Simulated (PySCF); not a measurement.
# RbLi (SMILES [Li][Rb]) at PBE0/def2-TZVPP (core potential)

What is the energy change on altering one bond length of RbLi at PBE0/def2-TZVPP (core potential)? 

The calculation is run with PySCF 2.14.0.

2 further runs of the same task are left out: 2 set aside as unsound or not needed.

## 1. The structure to begin with

The species is RbLi (2 atoms), meant as a singlet with charge 0. As SMILES, `[Li][Rb]`. Geometry: a GFN2-xTB relaxation, a rough one for these elements and not checked as a minimum.

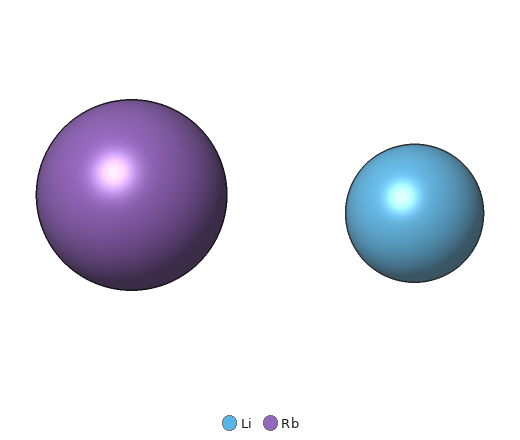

Viewed from a chosen angle; lithium blue, rubidium purple.

## 2. The energy at PBE0/def2-TZVPP (core potential)

Input file job.py:

```python
from pyscf import gto, dft

molecule = gto.M(
    atom='''
Li     0.000000     0.000000     0.000000
Rb     0.000000     0.000000     3.150370
''',
    max_memory=1860,
    charge=0,
    basis='def2-tzvpp',
    verbose=3,
    spin=0,
    ecp={'Rb': 'def2-svp'},
)

mf = dft.RKS(molecule, xc='pbe0')
mf.grids.level = 5
mf.conv_tol = 1e-10
mf.kernel()
if not mf.converged:
    mf = mf.newton().run(mf.mo_coeff, mf.mo_occ)

energy = mf.e_tot
print('E = %.10f Eh' % energy)
```

Run with:

```sh
$ OMP_NUM_THREADS=1 python job.py
```

What it wrote:

```text
converged SCF energy = -31.5682083488797
E = -31.5682083489 Eh
```

Wall time 8.1 s (1 thread of Intel Xeon at 2.50GHz (Skylake/Cascade Lake), shared host); peak memory 0.28 GiB.

## 3. The distorted shape at the same level

Input file calc.py:

```python
from pyscf import gto, dft

mol = gto.M(
    atom=[
    ('Li', (0.000000, 0.000000, -0.472530)),
    ('Rb', (0.000000, 0.000000, 3.150370)),
],
    max_memory=1860,
    basis='def2-tzvpp',
    spin=0,
    verbose=4,
    charge=0,
    ecp={'Rb': 'def2-svp'},
)

mf = dft.RKS(mol)
mf.xc = 'pbe0'
mf.conv_tol = 1e-10
mf.grids.level = 5
mf.kernel()
if not mf.converged:
    mf = mf.newton().run(mf.mo_coeff, mf.mo_occ)

energy = mf.e_tot
print(f'total energy: {energy:.8f} hartree')
```

Run with:

```sh
$ OMP_NUM_THREADS=1 python calc.py
```

What it wrote:

```text
PySCF version 2.14.0

[INPUT] num. atoms = 2
[INPUT] num. electrons = 12
[INPUT] charge = 0
[INPUT] spin (= nelec alpha-beta = 2S) = 0
[INPUT] symmetry False subgroup None
[INPUT] Mole.unit = angstrom
[INPUT] Symbol           X                Y                Z      unit          X                Y                Z       unit  Magmom
[INPUT]  1 Li     0.000000000000   0.000000000000  -0.472530000000 AA    0.000000000000   0.000000000000  -0.892952285641 Bohr   0.0
[INPUT]  2 Rb     0.000000000000   0.000000000000   3.150370000000 AA    0.000000000000   0.000000000000   5.953336491046 Bohr   0.0

nuclear repulsion = 3.94374249767866
number of shells = 23
number of NR pGTOs = 75
number of NR cGTOs = 59
basis = def2-tzvpp
ecp = {'Rb': 'def2-svp'}

******** <class 'pyscf.dft.rks.RKS'> ********
method = RKS
initial guess = minao
damping factor = 0
level_shift factor = 0
DIIS = <class 'pyscf.scf.diis.CDIIS'>
diis_start_cycle = 1
diis_space = 8
diis_damp = 0
SCF conv_tol = 1e-10
SCF conv_tol_grad = None
SCF max_cycles = 50
direct_scf = True
direct_scf_tol = 1e-13
XC library pyscf.dft.libxc version 7.0.0
    S. Lehtola, C. Steigemann, M. J.T. Oliveira, and M. A.L. Marques.,  SoftwareX 7, 1–5 (2018)
XC functionals = pbe0
radial grids:
    Treutler-Ahlrichs [JCP 102, 346 (1995); DOI:10.1063/1.469408] (M4) radial grids

becke partition: Becke, JCP 88, 2547 (1988); DOI:10.1063/1.454033
pruning grids: <function nwchem_prune>
grids dens level: 5
symmetrized grids: False
atomic radii adjust function: <function treutler_atomic_radii_adjust>
small_rho_cutoff = 0
Set gradient conv threshold to 1e-05
Initial guess from minao.
tot grids = 88904
init E= -28.8491510204921
  HOMO = -0.222267752642033  LUMO = -0.149304782675781  gap/eV = 1.98542
cycle= 1 E= -31.5278623050354  delta_E= -2.68  |g|=  0.3  |ddm|=  2.5
  HOMO = -0.100415577223396  LUMO = -0.0343002520334461  gap/eV = 1.79909
cycle= 2 E= -31.5579804417696  delta_E= -0.0301  |g|= 0.16  |ddm|=  1.7
  HOMO = -0.111611138054478  LUMO = -0.0448010681334896  gap/eV = 1.81799
cycle= 3 E= -31.5707875357767  delta_E= -0.0128  |g|= 0.0123  |ddm|= 0.534
  HOMO = -0.117765650976284  LUMO = -0.0467790955656215  gap/eV = 1.93164
cycle= 4 E= -31.571003523869  delta_E= -0.000216  |g|= 0.00877  |ddm|= 0.147
  HOMO = -0.116553360181516  LUMO = -0.0468655400974691  gap/eV = 1.89630
cycle= 5 E= -31.5710960745475  delta_E= -9.26e-05  |g|= 0.00119  |ddm|= 0.0429
  HOMO = -0.116753053602915  LUMO = -0.0470161833758247  gap/eV = 1.89764
cycle= 6 E= -31.5710973883779  delta_E= -1.31e-06  |g|= 0.000184  |ddm|= 0.00495
  HOMO = -0.116794018324058  LUMO = -0.0470579572875778  gap/eV = 1.89761
cycle= 7 E= -31.5710974263059  delta_E= -3.79e-08  |g|= 2.59e-05  |ddm|= 0.00131
  HOMO = -0.11678657574442  LUMO = -0.0470523248361485  gap/eV = 1.89757
cycle= 8 E= -31.5710974268903  delta_E= -5.84e-10  |g|= 6.08e-06  |ddm|= 0.000183
  HOMO = -0.116785991833317  LUMO = -0.0470518662411725  gap/eV = 1.89756
cycle= 9 E= -31.5710974269292  delta_E= -3.89e-11  |g|= 4.65e-07  |ddm|= 4.92e-05
  HOMO = -0.116785900592686  LUMO = -0.0470517252002589  gap/eV = 1.89756
Extra cycle  E= -31.5710974269294  delta_E= -2.13e-13  |g|= 1.48e-07  |ddm|= 4.11e-06
converged SCF energy = -31.5710974269294
total energy: -31.57109743 hartree
```

Wall time 7.8 s (1 thread of Intel Xeon at 2.50GHz (Skylake/Cascade Lake), shared host); peak memory 0.28 GiB.

## 4. Outcome

At PBE0/def2-TZVPP (core potential):

| quantity | value |
| --- | --- |
| first shape: total energy | -31.56821 Eh |
| first shape: dipole moment | 3.56 D |
| first shape: HOMO energy | -3.29 eV |
| first shape: LUMO energy | -1.17 eV |
| first shape: HOMO–LUMO gap | 2.12 eV |
| distorted shape: total energy | -31.57110 Eh |
| distorted shape: dipole moment | 3.98 D |
| distorted shape: HOMO energy | -3.18 eV |
| distorted shape: LUMO energy | -1.28 eV |
| distorted shape: HOMO–LUMO gap | 1.90 eV |
| energy change with the Li1–Rb2 bond stretched from 3.150 to 3.623 Å | -0.079 eV |

**Reading.** With the Li1–Rb2 bond stretched from 3.150 to 3.623 Å the energy falls by 0.08 eV (7.6 kJ/mol). The first shape isn't relaxed at this level, so the change isn't measured from a minimum.
